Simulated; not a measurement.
# Single-point calculation, with input and output: LiVS2

- system: LiVS2 (P-3m1, 4 atoms in the cell)
- method: DFT PBE, scalar-relativistic, plane waves, PAW, spin-polarised

The structure derives from an entry of the Crystallography Open Database. Figures and captions count atoms from 1; the log counts them from 0 in places.

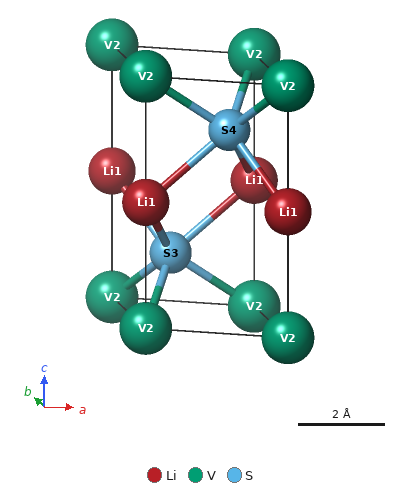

The structure (ball-and-stick view of the cell of the calculation, seen slightly off an axis; atoms are numbered from 1 in the order of the input).

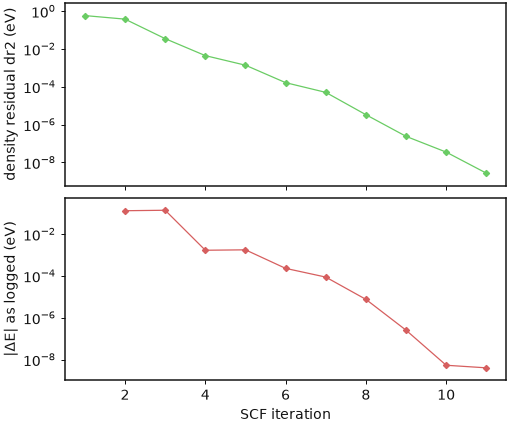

Convergence of the self-consistent field: density residual dr2 and size of the energy change against the SCF iteration. The residual falls at every step.

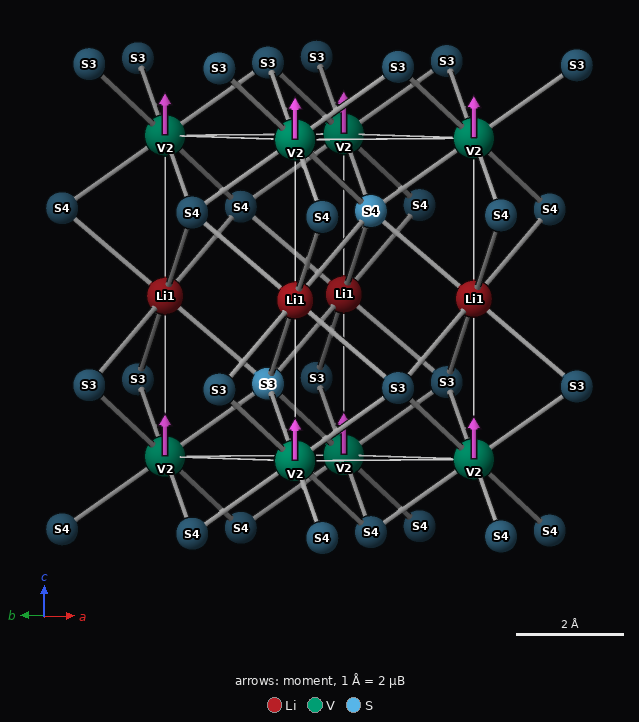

Magnetic moments of the sites as pink arrows (ball-and-stick view of the cell of the calculation, seen at an oblique angle; neighbours outside the cell are drawn fainter; atoms are numbered from 1 in the order of the input); small moments hardly show. The run is collinear, so the axis drawn is arbitrary. Site moments: V2 (1.67 μB). They are counted near the atoms and needn't add up to the moment of the cell.

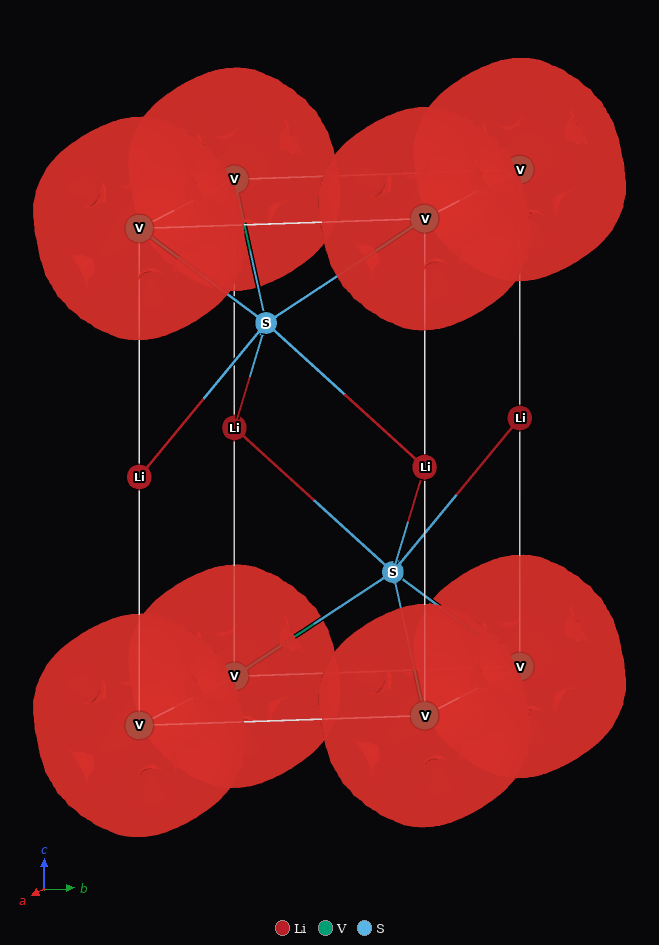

Isosurfaces of the spin density at +0.04 (red) and −0.04 e/Å³ (blue), seen slightly off an axis. Sticks mark near contacts. The outline is the cell set on symmetry axes. The cell of the calculation (4 atoms) carries 2.0 μB net. Only one sign reaches the isovalue. Core electrons are frozen (PAW), so the fields are smoothed inside the atomic spheres.

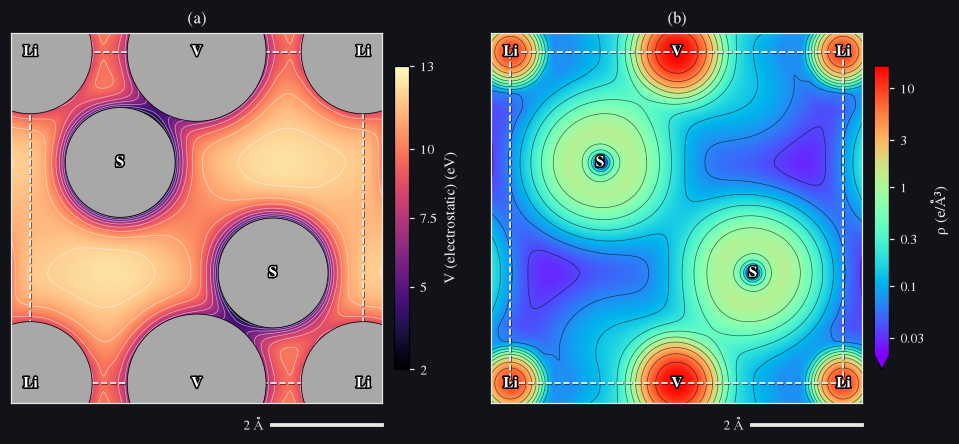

(a) electrostatic potential energy of an electron; (b) valence charge density (pseudo) on the (110) plane of the conventional cell. Grey discs, where drawn, cover atomic cores. The plane passes through Li, V and S nuclei. V–S (2.44 Å): the density is about 0.44 e/Å³ at the midpoint. Li–S (2.59 Å): ρ is about 0.22 e/Å³ halfway. Away from the nuclei the density in this plane falls to 0.03 e/Å³ at its lowest. Outside the cores the potential energy rises away from the atoms and is highest about 2.0 Å from the nearest atoms; outside the discs it spans about 10 eV, and its zero is arbitrary.

The input and output of the run follow.

### Input file
```yaml
crystal:
  lattice:
    - [3.4786925918, 0.0, 0.0]
    - [-1.7393462959, 3.0126361564, 0.0]
    - [0.0, 0.0, 6.0479240975]
  atoms:
    - { symbol: Li, position: [0.0, 0.0, 0.5] }
    - { symbol: V, position: [0.0, 0.0, 0.0], spin: 1.84 }
    - { symbol: S, position: [0.3333333333, 0.6666666667, 0.2296911246] }
    - { symbol: S, position: [0.6666666667, 0.3333333333, 0.7703088754] }
basis:
  ecutwfc: 420
kpoints:
  mp_grid: { grid: [15, 15, 8] }
  band_path:
    path:
      - [0.0, 0.0, 0.0]
      - [0.5, 0.0, 0.0]
      - [0.3333333333, 0.3333333333, 0.0]
      - [0.0, 0.0, 0.5]
      - [0.5, 0.0, 0.5]
      - [0.3333333333, 0.3333333333, 0.5]
    npoints: 1
hamiltonian:
  xc: pbe
scf:
  occupations: { method: gaussian, width: 0.1 }
  n_extra_bands: 5
output:
  forces: true
  stress: true
  eigenvalues: true
  populations: true
  write_density: true
  write_potential: true
  elf: true
  volumetric_format: npy
magnetization:
  spin_polarized: true
```

Command:
```bash
dft run input.yaml --threads 2 --pin off --max-ram 5120MiB --backend cpu --events-out ev --progress --plain --runs-dir out
```

### What the program printed
```
scf.n_extra_bands = 5 over 14 filled bands (N_el = 28.0): the run solves 19 bands
Engine: dft, aarch64-unknown-linux-gnu
Pseudopotentials: kind: paw
Pseudopotential: Li, paw, valence charge 3, recommended cutoff 420 eV (normal), Li.paw
Pseudopotential: V, paw, valence charge 13, recommended cutoff 420 eV (normal), V.paw
Pseudopotential: S, paw, valence charge 6, recommended cutoff 420 eV (normal), S.paw
Functional definition: PBE
  parameter kappa = 0.804
  parameter beta = 0.06672455060314922
  exchange = pbe_x(kappa = kappa, mu = beta*pi^2/3)
  correlation = pbe_c(beta = beta)
Crystal: 4 atoms, lattice volume = 63.382 Å³
Basis set: ecut = 420 eV, 1275 PW (Γ), exchange–correlation on 48×48×90 points (8 copies of the dense FFT grid, shifted against one another)
Bands: 19, of which v1, the nominal top of the filled ones, is band 14 counted from 1 (13 counted from 0)
Symmetry: 12 space group operations
Space group: P-3m1 (ITA 164), of the structure as read, at distance tolerance 4.0e-5 Å
Magnetic group: BNS 164.85 (UNI 1315), of the structure as read, at distance tolerance 4.0e-5 Å
k-points: 192 of 1800
Non-local potential: Li, projectors of the file, l = 0: 3, l = 1: 2, l = 2: 1
Non-local potential: V, projectors of the file, l = 0: 3, l = 1: 2, l = 2: 3, l = 3: 1
Non-local potential: S, projectors of the file, l = 0: 2, l = 1: 2, l = 2: 2
PAW form: soft (Blöchl's): semilocal exchange-correlation on the pseudo side does not see the compensation charge
PAW one-centre angular grid: Li, 110 points (default); XC on 64 Gauss nodes
PAW one-centre angular grid: V, 590 points (default); XC on 64 Gauss nodes
PAW one-centre angular grid: S, 110 points (default); XC on 64 Gauss nodes
Initial density: superposition of atomic densities (chi_scale 0.1, normalization cell, long waves kept (reshape's long-wave potential 0.00 eV rms))
Starting moments: Σ|m| = 1.84 μB on 1 of 4 sites
Initial wavefunctions: pseudopotential atomic-orbital guess
Functional: x = pbe(κ = 0.804, μ = 0.2195149727645171), c = pbe(β = 0.06672455060314922)
iter 1 solved again at ethr=2.07e-3 eV; its pass at ethr=3.10e-3 eV (dr2=5.81e-1 eV) is discarded
SCF iter   1: F=—  HF=-4925.359982 eV  |F-HF|=—  |Δ(HF+E_count)|=         —  Δρ=2.59e-2 (↑2.59e-2 ↓1.57e-2)  dr2=5.86e-1  dr2_m=9.85e-2  M=1.941 μB ∫|m|=2.060 μB  β_m=0.30  ethr=2.07e-3  ⟨swp⟩=1.0  Hψ=41969  notcnv=0
Mixer restart at iter 1: flushing history
preconditioner: auto → Kerker (q_TF=auto, 2.381 Å⁻¹)  [metal: Δε(μ)=0.002 eV  Ē_g=7.845 eV  σ=0.100 eV  W_gap=0.01  n_scr=22 (ndim 8)  ℏωp=19.8 eV  f_vac=0.000  D(μ)=5.12/eV (n_scr^D=66)]
spin=Collinear: Kerker preconditioning applied to the charge; magnetization (m = ρ↑ − ρ↓) channel mixes plain (no charge-response kernel on spin).
SCF iter   2: F=—  HF=-4925.492395 eV  |F-HF|=—  |Δ(HF+E_count)|=   1.32e-1  Δρ=1.89e-2 (↑1.89e-2 ↓1.19e-2)  dr2=3.80e-1  dr2_m=5.33e-2  M=1.965 μB ∫|m|=2.091 μB  β_m=0.65  ethr=2.07e-3  ⟨swp⟩=2.0  Hψ=8764  notcnv=0
SCF iter   3: F=—  HF=-4925.631048 eV  |F-HF|=—  |Δ(HF+E_count)|=   1.39e-1  Δρ=3.47e-3 (↑3.47e-3 ↓2.59e-3)  dr2=3.53e-2  dr2_m=1.27e-3  M=1.998 μB ∫|m|=2.158 μB  β_m=0.82  ethr=1.36e-3  ⟨swp⟩=2.9  Hψ=15878  notcnv=0  defer=8
SCF iter   4: F=—  HF=-4925.632747 eV  |F-HF|=—  |Δ(HF+E_count)|=   1.70e-3  Δρ=1.35e-3 (↑1.35e-3 ↓1.08e-3)  dr2=4.47e-3  dr2_m=3.77e-5  M=1.998 μB ∫|m|=2.155 μB  β_m=0.91  ethr=1.26e-4  ⟨swp⟩=2.8  Hψ=14550  notcnv=0  defer=13
SCF iter   5: F=—  HF=-4925.634522 eV  |F-HF|=—  |Δ(HF+E_count)|=   1.78e-3  Δρ=1.24e-3 (↑1.24e-3 ↓4.31e-4)  dr2=1.39e-3  dr2_m=1.53e-4  M=1.998 μB ∫|m|=2.158 μB  β_m=0.85  ethr=1.60e-5  ⟨swp⟩=2.0  Hψ=13454  notcnv=0  defer=49
SCF iter   6: F=—  HF=-4925.634754 eV  |F-HF|=—  |Δ(HF+E_count)|=   2.31e-4  Δρ=3.13e-4 (↑3.13e-4 ↓1.95e-4)  dr2=1.66e-4  dr2_m=8.46e-6  M=1.998 μB ∫|m|=2.156 μB  β_m=0.90  ethr=4.97e-6  ⟨swp⟩=2.0  Hψ=12741  notcnv=0  defer=53
SCF iter   7: F=—  HF=-4925.634842 eV  |F-HF|=—  |Δ(HF+E_count)|=   8.85e-5  Δρ=1.47e-4 (↑1.47e-4 ↓7.39e-5)  dr2=5.09e-5  dr2_m=1.24e-6  M=1.998 μB ∫|m|=2.156 μB  β_m=0.95  ethr=5.93e-7  ⟨swp⟩=2.1  Hψ=12515  notcnv=0  defer=54
SCF iter   8: F=—  HF=-4925.634850 eV  |F-HF|=—  |Δ(HF+E_count)|=   7.61e-6  Δρ=3.11e-5 (↑3.11e-5 ↓2.03e-5)  dr2=3.35e-6  dr2_m=6.36e-8  M=1.998 μB ∫|m|=2.156 μB  β_m=0.97  ethr=1.82e-7  ⟨swp⟩=2.4  Hψ=9894  notcnv=0  defer=54
SCF iter   9: F=—  HF=-4925.634850 eV  |F-HF|=—  |Δ(HF+E_count)|=   2.55e-7  Δρ=7.87e-6 (↑7.87e-6 ↓4.73e-6)  dr2=2.40e-7  dr2_m=4.35e-9  M=1.998 μB ∫|m|=2.155 μB  β_m=0.98  ethr=1.20e-8  ⟨swp⟩=2.0  Hψ=9648  notcnv=0  defer=54
SCF iter  10: F=—  HF=-4925.634850 eV  |F-HF|=—  |Δ(HF+E_count)|=   5.37e-9  Δρ=3.59e-6 (↑3.59e-6 ↓1.71e-6)  dr2=3.52e-8  dr2_m=9.05e-10  M=1.998 μB ∫|m|=2.155 μB  β_m=0.99  ethr=8.57e-10  ⟨swp⟩=2.0  Hψ=9301  notcnv=0  defer=54
SCF iter  11: F=-4925.634850 eV  HF=-4925.634850 eV  |F-HF|=1.85e-9  |Δ(HF+E_count)|=   4.04e-9  Δρ=1.22e-6 (↑1.22e-6 ↓5.50e-7)  dr2=2.71e-9  dr2_m=1.05e-10  M=1.998 μB ∫|m|=2.155 μB  ethr=1.26e-10  ⟨swp⟩=5.8  Hψ=38391  notcnv=0
SCF 1 converged in 11 iterations: F = -4925.634850 eV  dr2 = 2.71e-9
  greatest PAW one-centre occupation: 1.000 electrons in one spin orbital (limit 2), on the Li atom at site 0 (counted from 0), in its partial waves of l = 0
NSCF: frozen V_eff on 6 k-points
SCF converged after 11 iterations
Magnetization: 1.9978 μB (14.9989 up, 13.0011 down)
Absolute magnetization: 2.1556 μB (∫|ρ↑−ρ↓|, with the PAW one-centre terms)
Spin contamination: 0.0307 ħ² per cell (⟨S²⟩ above its minimum at these occupations)
Per-site moments (μB) at R_I (Å): [(0.007605658513639839, 1.0682366797288247), (1.6721574139438027, 1.0073379705817627), (-0.020528707951526032, 1.0073379705817627), (-0.020528707951525792, 1.0073379705817627)]
Free energy (F): -4925.634850 eV
Harris-Foulkes:  -4925.634850 eV  (|F-HF|=1.85e-9)
Internal energy: -4925.613682 eV  (E = F + TS)
E sigma→0 (E₀):  -4925.624266 eV
Entropy (-TS):   -0.021168 eV (-5.292 meV/atom)
Fermi energy:    8.462717 eV
--- Per-component energies (eV) ---
  E_band       = -311.045403
  E_kinetic    = 572.318319
  E_local      = -1996.891570  (includes V_loc(G=0)·N_el)
  E_nonlocal   = -20.574411
  E_hartree    = 855.351188
  E_xc         = -336.218609
  E_vxc        = -355.145924  (∫ρ·V_xc dr)
  E_paw        = -2335.371639  (= ΣΔE_a)
  E_vpaw       = -221.452029  (= ΣTr[D̂ρ^β])
  E_aug_tail   = 0.000289  (compensation charges beyond the density's cutoff)
  E_ewald      = -1664.227248
  E_smearing   = -0.021168  (= −TS)
  E_closure    = 0.000000  (closes the sum)
  Σ components = -4925.634850   (vs F -4925.634850, Δ=0.00e0)
--- Forces (eV/Å), atoms counted from 1 ---
  atom   1  Li     0.00000000     0.00000000     0.00000000
  atom   2  V     -0.00000000     0.00000000    -0.00000000
  atom   3  S      0.00000000    -0.00000000    -0.00032838
  atom   4  S      0.00000000     0.00000000     0.00032838
  max |Σ_I F_I| component: 1.61e-30 eV/Å
--- Stress (GPa, compression-positive) ---
        0.015804       0.000000      -0.000000
        0.000000       0.015804      -0.000000
       -0.000000      -0.000000      -0.004556
  P = ⅓ Tr σ = 0.0090 GPa (0.090 kbar)
--- Band table (eV; the first three rows and the last of 384) ---
  k-point 0 ↑: bands = ["-56.8740", "-37.6332", "-30.7616", "-30.6806", "-30.6806", "-5.8440", "-4.4565", "2.3535", "5.0020", "5.0020", "7.0228", "7.5381", "7.5381", "7.5589", "7.5589", "7.8337", "10.7118", "10.7118", "13.0010"]
  k-point 1 ↑: bands = ["-56.8739", "-37.6332", "-30.7615", "-30.6806", "-30.6806", "-5.8209", "-4.4987", "2.4657", "5.0045", "5.0045", "6.6931", "7.5275", "7.5275", "7.5571", "7.5571", "7.9965", "10.7332", "10.7332", "12.9857"]
  k-point 2 ↑: bands = ["-56.8739", "-37.6333", "-30.7615", "-30.6806", "-30.6806", "-5.7591", "-4.6054", "2.7737", "5.0107", "5.0107", "6.0676", "7.5089", "7.5089", "7.5458", "7.5458", "8.1869", "10.7855", "10.7855", "13.1269"]
  k-point 191 ↓: bands = ["-55.0551", "-37.6268", "-29.0588", "-28.8748", "-28.8748", "-4.0854", "-4.0854", "3.4809", "3.4809", "3.6198", "4.6663", "5.5455", "5.5455", "9.7255", "10.1657", "10.1657", "11.3125", "11.3125", "13.9864"]
--- Löwdin populations: 4 sites ---
  site symbol       q [e]    m [muB]
     0     Li      2.3608     0.0060
     1      V     12.2165     2.0488
     2      S      6.6080    -0.0503
     3      S      6.6080    -0.0503
  spilling = 0.007385 (of n_electrons = 28.000000)
```

### Key numbers

| quantity | value |
| --- | --- |
| outcome | converged |
| space group (tolerance 0.01 Å) | P-3m1 (164) |
| electrons treated | 28 |
| free energy | −4925.6349 eV |
| Fermi energy | 8.463 eV |
| gap on the k-point mesh | none (metallic) |
| net moment of the cell | 2.00 μB |
| integrated absolute moment | 2.16 μB |
| pressure | 0.01 GPa |
| largest force (length of the vector) | under 0.001 eV/Å |
| hardware | 2 threads of Arm Neoverse N1, 54 GiB of memory available, shared host |
| wall time | 43 s (CPU time 84 s) |
| peak memory | 0.62 GiB |
